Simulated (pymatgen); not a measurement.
# X-ray and neutron powder patterns of AlAu₂

AlAu₂ (space group I4/mmm, No. 139), with a = 3.343 Å and c = 8.798 Å (computed by DFT). The two patterns below are simulations from the same structure, for Mo Kα radiation (0.7107 Å) and neutrons of 1 Å (without magnetic scattering). The axis Q = 4π sin θ/λ doesn’t depend on the wavelength, so lines of the same planes stand at the same place.

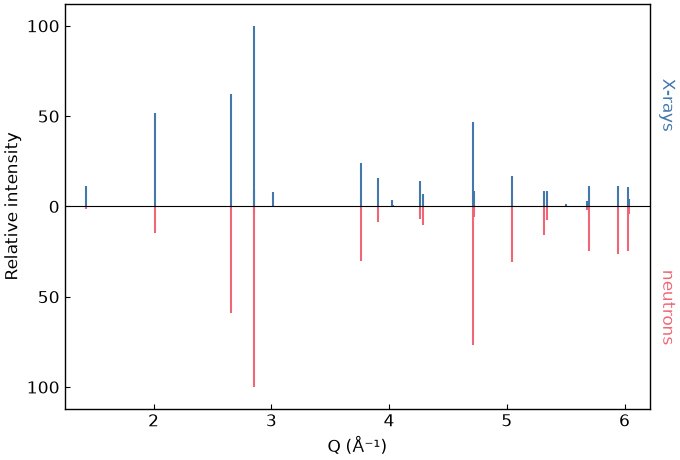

(103), at d = 2.205 Å, is the strongest line with both in the range shown. (213) goes from 47 % with X-rays to 77 % with neutrons. (101) goes from 52 % with X-rays to 15 % with neutrons. X-rays scatter from electrons, so Au with 79 of them outweighs Al with 13, and the atoms' scattering falls off towards high Q. Neutrons scatter from nuclei, without such a fall-off, and with scattering lengths that have nothing to do with the number of electrons: 7.6 fm for Au and 3.4 fm for Al. Both patterns are scaled to their strongest line in the range shown, and some weak lines are left out. Whether AlAu₂ takes this structure at room conditions isn't tested here.

Run times and hardware (pymatgen, AlAu2), all on 1 thread of Arm Neoverse V1, shared host:

| run | wall time |
| --- | --- |
| X-ray powder pattern | 1.5 s |
| neutron powder pattern | 1.7 s |
